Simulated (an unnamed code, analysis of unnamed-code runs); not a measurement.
# Preparing BeH2 (Ibam) as a host crystal, part 3 of 3

Aim: the runs on the perfect crystal BeH2 (Ibam) that a defect calculation needs first.

unnamed code; plane-wave PAW DFT, PBEsol; single point of the host's primitive cell on a dense mesh (the session's first sound run).

So far: Set-up; Primitive cell on a dense mesh; Self-consistent run; Defect free supercell relaxed from its symmetric sites.

## Step 5: Defect free supercell relaxed from displaced atoms

This step: plane-wave PAW DFT, PBEsol; relaxation of the defect-free supercell from random displacements, a test of the host's stability (unnamed code).

pristine.rattled/input.yaml

```yaml
crystal:
  lattice:
    - [7.9866523016, 8.7573595481, 0.0]
    - [-3.9933261508, 8.7573595481, 0.0]
    - [0.0, 0.0, 7.5377721599]
  atoms:
    - { symbol: Be, position: [0.1666666667, 0.3333333333, 0.75] }
    - { symbol: Be, position: [0.1666666667, 0.8333333333, 0.25] }
    - { symbol: Be, position: [0.5, 0.0, 0.75] }
    - { symbol: Be, position: [0.5, 0.5, 0.25] }
    - { symbol: Be, position: [0.8333333333, 0.1666666667, 0.25] }
    - { symbol: Be, position: [0.8333333333, 0.6666666667, 0.75] }
    - { symbol: Be, position: [0.1666666667, 0.3333333333, 0.25] }
    - { symbol: Be, position: [0.1666666667, 0.8333333333, 0.75] }
    - { symbol: Be, position: [0.5, 0.0, 0.25] }
    - { symbol: Be, position: [0.5, 0.5, 0.75] }
    - { symbol: Be, position: [0.8333333333, 0.1666666667, 0.75] }
    - { symbol: Be, position: [0.8333333333, 0.6666666667, 0.25] }
    - { symbol: Be, position: [0.2622729236, 0.4058205769, 0.5] }
    - { symbol: Be, position: [0.2622729236, 0.9058205769, 0.0] }
    - { symbol: Be, position: [0.595606257, 0.0724872435, 0.5] }
    - { symbol: Be, position: [0.595606257, 0.5724872435, 0.0] }
    - { symbol: Be, position: [0.9289395903, 0.2391539102, 0.0] }
    - { symbol: Be, position: [0.9289395903, 0.7391539102, 0.5] }
    - { symbol: Be, position: [0.1831227434, 0.4849707571, 0.0] }
    - { symbol: Be, position: [0.1831227434, 0.9849707571, 0.5] }
    - { symbol: Be, position: [0.5164560767, 0.1516374238, 0.0] }
    - { symbol: Be, position: [0.5164560767, 0.6516374238, 0.5] }
    - { symbol: Be, position: [0.84978941, 0.3183040905, 0.5] }
    - { symbol: Be, position: [0.84978941, 0.8183040905, 0.0] }
    - { symbol: Be, position: [0.15021059, 0.1816959095, 0.0] }
    - { symbol: Be, position: [0.15021059, 0.6816959095, 0.5] }
    - { symbol: Be, position: [0.4835439233, 0.3483625762, 0.5] }
    - { symbol: Be, position: [0.4835439233, 0.8483625762, 0.0] }
    - { symbol: Be, position: [0.8168772566, 0.0150292429, 0.5] }
    - { symbol: Be, position: [0.8168772566, 0.5150292429, 0.0] }
[... 72 atom lines left out ...]
    - { symbol: H, position: [0.1163047933, 0.4732458882, 0.8460046485] }
    - { symbol: H, position: [0.1163047933, 0.9732458882, 0.3460046485] }
    - { symbol: H, position: [0.4496381266, 0.1399125549, 0.8460046485] }
    - { symbol: H, position: [0.4496381266, 0.6399125549, 0.3460046485] }
    - { symbol: H, position: [0.7829714599, 0.3065792216, 0.3460046485] }
    - { symbol: H, position: [0.7829714599, 0.8065792216, 0.8460046485] }
basis:
  ecutwfc: 420
  xc_grid: 2
hamiltonian:
  xc: pbesol
kpoints:
  mp_grid: { grid: [1, 1, 1] }
scf:
  occupations: { method: fermi_dirac, width: 0.01 }
  max_iter: 80
output:
  forces: true
relax:
  f_tol: 0.01
  max_steps: 120
  random_displacement: { amplitude: 0.08, seed: 57 }
checkpoint:
  write: "../pristine.rattled.run"
  compress: false
  write_wavefunctions: false
  write_every: 100000
```

On the command line:

```console
> dft run input.yaml --threads 4 --pin off --max-ram 7536MiB --backend cpu --events-out ev --progress --plain --runs-dir out
```

Numbers of over 12 decimals in the logs are rounded to 6 here.

Output:

```text
[...]
Crystal: 108 atoms, lattice volume = 790.810 Å³
Basis set: ecut = 420 eV, 15479 PW (Γ), exchange–correlation on 160×144×108 points (8 copies of the dense FFT grid, shifted against one another)
Bands: 180, of which v1, the nominal top of the filled ones, is band 72 counted from 1 (71 counted from 0)
Symmetry: 1 space group operations
k-points: 1
[...]
SCF iter   1: F=—  HF=-4380.202767 eV  |F-HF|=—  |Δ(HF+E_count)|=         —  Δρ=9.26e-3  dr2=4.79e-1  ethr=1.77e-3  ⟨swp⟩=10.0  Hψ=1103  notcnv=0  defer=26
[...]
SCF iter   6: F=-4380.090401 eV  HF=-4380.090401 eV  |F-HF|=4.38e-8  |Δ(HF+E_count)|=   2.01e-6  Δρ=2.86e-6  dr2=9.31e-8  ethr=1.24e-9  ⟨swp⟩=2.0  Hψ=335  notcnv=0
SCF 1 converged in 6 iterations: F = -4380.090401 eV  dr2 = 9.31e-8
[...]
relax step   1: F+E_penalty+E_count = -4380.09040102 eV  Δ(F+E_penalty+E_count) = +0.000e0 eV  max|allowed force component| = 1.845e0 eV/Å  Δτ_max = 0.0000 Å  (6 SCF iters, dr2 threshold 2.50e-6 eV, accepted)
[...]
relax step   2: F+E_penalty+E_count = -4382.39536120 eV  Δ(F+E_penalty+E_count) = -2.305e0 eV  max|allowed force component| = 8.180e-1 eV/Å  Δτ_max = 0.0880 Å  (5 SCF iters, dr2 threshold 1.00e-4 eV, accepted)
relax step   3: F+E_penalty+E_count = -4382.88232432 eV  Δ(F+E_penalty+E_count) = -4.870e-1 eV  max|allowed force component| = 2.300e-2 eV/Å  Δτ_max = 0.0602 Å  (5 SCF iters, dr2 threshold 4.18e-5 eV, accepted)
relax step   4: F+E_penalty+E_count = -4382.88232451 eV  Δ(F+E_penalty+E_count) = -1.873e-7 eV  max|allowed force component| = 2.300e-2 eV/Å  Δτ_max = 0.0000 Å  (3 SCF iters, accepted)
relax step   5: F+E_penalty+E_count = -4382.85655726 eV  Δ(F+E_penalty+E_count) = +2.577e-2 eV  max|allowed force component| = 1.372e-1 eV/Å  Δτ_max = 0.0309 Å  (5 SCF iters, rejected (line search))
SCF iter   1: F=—  HF=-4382.890267 eV  |F-HF|=—  |Δ(HF+E_count)|=         —  Δρ=2.08e-3  dr2=2.30e-2  ethr=1.63e-4  ⟨swp⟩=3.0  Hψ=297  notcnv=0  defer=103
[...]
SCF iter   5: F=-4382.883911 eV  HF=-4382.883911 eV  |F-HF|=1.33e-8  |Δ(HF+E_count)|=   2.47e-7  Δρ=1.67e-6  dr2=2.01e-8  ethr=6.94e-11  ⟨swp⟩=4.0  Hψ=393  notcnv=0
SCF 6 converged in 5 iterations: F = -4382.883911 eV  dr2 = 2.01e-8
relax step   6: F+E_penalty+E_count = -4382.88391139 eV  Δ(F+E_penalty+E_count) = -1.587e-3 eV  max|allowed force component| = 5.371e-3 eV/Å  Δτ_max = 0.0119 Å  (5 SCF iters, accepted)
SCF converged after 5 iterations
Free energy (F): -4382.883911 eV
[...]
Internal energy: -4382.883911 eV  (E = F + TS)
E sigma→0 (E₀):  -4382.883911 eV
Fermi energy:    1.478478 eV
[...]
--- Forces (eV/Å), atoms counted from 1 ---
  atom   1  Be     0.00142936    -0.00057619    -0.00037574
  atom   2  Be    -0.00016302    -0.00024939    -0.00143776
  atom   3  Be    -0.00134314     0.00052721    -0.00505393
  atom   4  Be     0.00018856    -0.00084989    -0.00070849
  atom   5  Be     0.00240124     0.00024813     0.00015289
  atom   6  Be     0.00141182    -0.00144885    -0.00144906
  atom   7  Be     0.00060184    -0.00065199     0.00049605
  atom   8  Be     0.00101890     0.00020225     0.00050771
  atom   9  Be     0.00025771    -0.00106827     0.00052387
  atom  10  Be     0.00090919     0.00086666     0.00418152
  atom  11  Be     0.00042688     0.00026255     0.00160886
  atom  12  Be    -0.00067940    -0.00090282     0.00148079
  atom  13  Be    -0.00288917    -0.00273502     0.00162221
  atom  14  Be    -0.00322688    -0.00167377    -0.00028025
  atom  15  Be    -0.00168940    -0.00308029    -0.00117356
  atom  16  Be    -0.00092805    -0.00133706    -0.00120148
  atom  17  Be    -0.00093141    -0.00086936    -0.00104398
  atom  18  Be     0.00139583    -0.00118801    -0.00033847
  atom  19  Be    -0.00152438     0.00128235     0.00017966
  atom  20  Be     0.00101108     0.00202031    -0.00004663
  atom  21  Be    -0.00178515     0.00522522     0.00156072
  atom  22  Be     0.00158444     0.00415825    -0.00032660
  atom  23  Be    -0.00188251     0.00495691     0.00283675
  atom  24  Be    -0.00077647     0.00158893    -0.00302552
  atom  25  Be     0.00058190    -0.00085276     0.00130562
  atom  26  Be     0.00086235    -0.00252462     0.00032744
  atom  27  Be     0.00079188    -0.00530523     0.00155819
  atom  28  Be     0.00466179    -0.00436862     0.00056336
  atom  29  Be     0.00077383    -0.00377238    -0.00224700
  atom  30  Be     0.00129367    -0.00453143    -0.00037540
  atom  31  Be     0.00188856     0.00157365    -0.00044581
  atom  32  Be     0.00155818     0.00230309    -0.00264314
  atom  33  Be     0.00192080    -0.00021850    -0.00046433
  atom  34  Be     0.00289078     0.00270878     0.00004749
  atom  35  Be     0.00214620     0.00110694     0.00080284
  atom  36  Be    -0.00023350     0.00399626    -0.00169036
  atom  37  H      0.00333319    -0.00111730    -0.00063410
  atom  38  H      0.00102801    -0.00045959    -0.00133028
  atom  39  H     -0.00100366    -0.00263185     0.00037155
  atom  40  H     -0.00003639     0.00537069     0.00134997
[...]
atom  97  H     -0.00158973    -0.00424455    -0.00329834
  atom  98  H     -0.00193245     0.00051608     0.00023256
  atom  99  H      0.00083003    -0.00286553     0.00311590
  atom 100  H     -0.00010271    -0.00098192     0.00117448
  atom 101  H      0.00149841    -0.00260220     0.00022935
  atom 102  H     -0.00140599    -0.00048370     0.00007956
  atom 103  H     -0.00151307     0.00498504    -0.00036378
  atom 104  H     -0.00169804     0.00011414     0.00114208
  atom 105  H      0.00067237    -0.00077368     0.00001254
  atom 106  H      0.00158031    -0.00021061    -0.00128761
  atom 107  H     -0.00114352    -0.00024103     0.00039928
  atom 108  H      0.00111731    -0.00211063    -0.00002450
  max |Σ_I F_I| component: 1.69e-5 eV/Å
--- Relaxed structure (6 steps of the walk, 5 accepted, 0 SCFs on fresh bases) ---
  F+E_penalty+E_count = -4382.88391139 eV   max|allowed force component| = 5.371e-3 eV/Å
  atoms:
    - { symbol: Be, position: [0.166334, 0.333179, 0.750940] }
    - { symbol: Be, position: [0.166288, 0.833316, 0.250713] }
    - { symbol: Be, position: [0.499628, 5.717168588031951e-5, 0.751125] }
    - { symbol: Be, position: [0.499567, 0.500167, 0.250557] }
    - { symbol: Be, position: [0.833001, 0.166777, 0.250934] }
    - { symbol: Be, position: [0.832866, 0.666855, 0.750929] }
    - { symbol: Be, position: [0.166488, 0.333786, 0.250316] }
    - { symbol: Be, position: [0.166495, 0.833655, 0.750102] }
    - { symbol: Be, position: [0.499741, 0.000221, 0.250250] }
    - { symbol: Be, position: [0.499812, 0.500209, 0.749713] }
    - { symbol: Be, position: [0.833042, 0.166995, 0.750168] }
    - { symbol: Be, position: [0.833205, 0.666917, 0.250122] }
    - { symbol: Be, position: [0.262563, 0.405118, 0.500904] }
    - { symbol: Be, position: [0.262522, 0.905089, 0.000697] }
    - { symbol: Be, position: [0.595824, 0.071696, 0.500510] }
    - { symbol: Be, position: [0.595815, 0.571687, 0.000478] }
    - { symbol: Be, position: [0.929168, 0.238430, 0.000739] }
    - { symbol: Be, position: [0.929157, 0.738466, 0.500647] }
    - { symbol: Be, position: [0.182280, 0.485393, 0.000492] }
    - { symbol: Be, position: [0.182211, 0.985401, 0.500140] }
    - { symbol: Be, position: [0.515546, 0.152138, 0.000364] }
    - { symbol: Be, position: [0.515534, 0.652131, 0.500100] }
    - { symbol: Be, position: [0.848869, 0.318805, 0.500364] }
    - { symbol: Be, position: [0.848911, 0.818822, 0.000274] }
    - { symbol: Be, position: [0.150534, 0.181543, 0.000495] }
    - { symbol: Be, position: [0.150572, 0.681602, 0.500631] }
    - { symbol: Be, position: [0.483922, 0.348203, 0.500339] }
    - { symbol: Be, position: [0.483829, 0.848152, 0.000805] }
    - { symbol: Be, position: [0.817168, 0.014926, 0.500630] }
    - { symbol: Be, position: [0.817181, 0.514892, 0.000684] }
    - { symbol: Be, position: [0.070231, 0.261886, 0.500126] }
    - { symbol: Be, position: [0.070269, 0.761847, 0.000129] }
    - { symbol: Be, position: [0.403611, 0.428608, 0.000217] }
    - { symbol: Be, position: [0.403568, 0.928576, 0.500508] }
    - { symbol: Be, position: [0.736906, 0.095307, 0.000299] }
    - { symbol: Be, position: [0.736935, 0.595303, 0.500413] }
    - { symbol: H, position: [0.217608, 0.194257, 0.153106] }
    - { symbol: H, position: [0.217619, 0.693757, 0.653560] }
    - { symbol: H, position: [0.551234, 0.360445, 0.652934] }
    - { symbol: H, position: [0.550541, 0.859982, 0.154210] }
    - { symbol: H, position: [0.884194, 0.027148, 0.653490] }
    - { symbol: H, position: [0.884260, 0.526946, 0.153619] }
    - { symbol: H, position: [0.217247, 0.192880, 0.846817] }
    - { symbol: H, position: [0.217347, 0.693421, 0.347235] }
    - { symbol: H, position: [0.550418, 0.360058, 0.346735] }
    - { symbol: H, position: [0.550958, 0.860342, 0.847986] }
    - { symbol: H, position: [0.883996, 0.026763, 0.347314] }
    - { symbol: H, position: [0.883956, 0.526925, 0.847443] }
    - { symbol: H, position: [0.056243, 0.355168, 0.346852] }
    - { symbol: H, position: [0.056410, 0.855533, 0.847285] }
    - { symbol: H, position: [0.389746, 0.022523, 0.347914] }
    - { symbol: H, position: [0.389780, 0.521516, 0.846719] }
    - { symbol: H, position: [0.722867, 0.188579, 0.847024] }
    - { symbol: H, position: [0.723160, 0.688902, 0.347496] }
    - { symbol: H, position: [0.276515, 0.311525, 0.347959] }
    - { symbol: H, position: [0.276597, 0.812212, 0.847082] }
    - { symbol: H, position: [0.609815, 0.478782, 0.846895] }
    - { symbol: H, position: [0.609936, 0.978550, 0.347049] }
    - { symbol: H, position: [0.943079, 0.145059, 0.847592] }
    - { symbol: H, position: [0.943302, 0.645588, 0.346986] }
    - { symbol: H, position: [0.306203, 0.374202, 1.068219397541322e-5] }
    - { symbol: H, position: [0.306149, 0.874208, 0.499636] }
    - { symbol: H, position: [0.639461, 0.040958, 0.000385] }
    - { symbol: H, position: [0.639499, 0.540984, 0.499496] }
    - { symbol: H, position: [0.972772, 0.207552, 0.500207] }
    - { symbol: H, position: [0.972810, 0.707534, -0.000521] }
    - { symbol: H, position: [0.146690, 0.033174, 0.001574] }
    - { symbol: H, position: [0.146742, 0.533228, 0.500735] }
    - { symbol: H, position: [0.480034, 0.199822, 0.500576] }
    - { symbol: H, position: [0.479992, 0.699717, 0.000464] }
    - { symbol: H, position: [0.813335, 0.366482, 0.000699] }
    - { symbol: H, position: [0.813352, 0.866525, 0.500977] }
    - { symbol: H, position: [0.026627, 0.292773, 0.000466] }
    - { symbol: H, position: [0.026637, 0.792785, 0.501174] }
    - { symbol: H, position: [0.360018, 0.459445, 0.501152] }
    - { symbol: H, position: [0.359968, 0.959426, 0.001053] }
[...]
- { symbol: H, position: [0.115918, 0.474168, 0.154611] }
    - { symbol: H, position: [0.115455, 0.973512, 0.653484] }
    - { symbol: H, position: [0.448669, 0.140035, 0.153446] }
    - { symbol: H, position: [0.448734, 0.640218, 0.653376] }
    - { symbol: H, position: [0.782145, 0.307085, 0.653858] }
    - { symbol: H, position: [0.782142, 0.806789, 0.153517] }
    - { symbol: H, position: [0.114834, 0.472567, 0.848339] }
    - { symbol: H, position: [0.115177, 0.973207, 0.347227] }
    - { symbol: H, position: [0.448570, 0.140175, 0.847280] }
    - { symbol: H, position: [0.448433, 0.640007, 0.347242] }
    - { symbol: H, position: [0.781757, 0.306586, 0.347586] }
    - { symbol: H, position: [0.781818, 0.806862, 0.847300] }
```

The job ended after 5.7 s (4 threads of AMD EPYC 9R45, shared host; peak memory 0.87 GiB).

Relaxation path:

| step | energy less that of the first step (eV) | largest force component (eV/Å) |
| --- | --- | --- |
| 1 | 0.0000 | 1.8446 |
| 2 | -2.3050 | 0.8180 |
| 3 | -2.7919 | 0.0230 |
| 4 | -2.7919 | 0.0230 |
| 5 | -2.7662 | 0.1372 |
| 6 | -2.7935 | 0.0054 |

Relaxation step 5 was tried and not accepted.

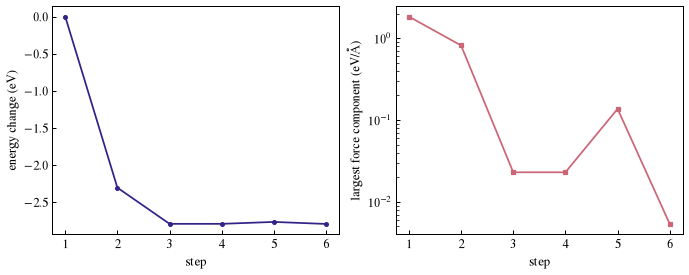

Energy and largest force along the relaxation.

The atoms that moved most (Å, from the sites as typed, ahead of the random displacement, the mean shift of all atoms taken out):

| atom | dx | dy | dz | length |
| --- | --- | --- | --- | --- |
| H103 | -0.006 | -0.018 | 0.014 | 0.023 |
| H51 | -0.007 | 0.017 | 0.011 | 0.021 |
| H39 | 0.009 | 0.012 | -0.012 | 0.019 |
| H55 | 0.006 | -0.012 | 0.011 | 0.018 |
| H54 | -0.005 | 0.015 | 0.008 | 0.018 |
| H37 | 0.004 | 0.013 | -0.010 | 0.017 |
| H96 | 0.004 | -0.015 | -0.007 | 0.017 |
| H50 | -0.005 | 0.014 | 0.006 | 0.016 |

The relaxation ends 26 meV an atom lower than the displaced start, with a largest force component of 0.0054 eV/Å.

## Step 6: Summary of results

```
supercell relaxed in its symmetry less the displaced and relaxed one : 0.000 eV
energy an atom at the zone centre alone less that on the dense mesh  : 0.003 eV
```

What this shows: Step 5: The energy fell by 2.794 eV from the randomly displaced start; against the sites as typed, H103 ends farthest off, by 0.02 Å, once the mean shift is taken out. The displaced cell ends within 0.01 eV of the symmetric one relaxed in its symmetry, so no lower structure shows in this supercell. All at zero temperature.

[Logs are printed without paths, hosts, clocks, repeated set-up lines and the standing remarks that a program may print on its own settings, such as how far it seeks lower states.]

[Hosts, paths, dates, database ids (printed as entryN), source tags and the programs' standing remarks are cut or masked in the printed files.]

[Runs of the host that timed out are not shown.]

[For some hosts the program warned that the k-mesh of the response run may be too coarse for force constants and the static dielectric constant; such warnings are not always shown.]
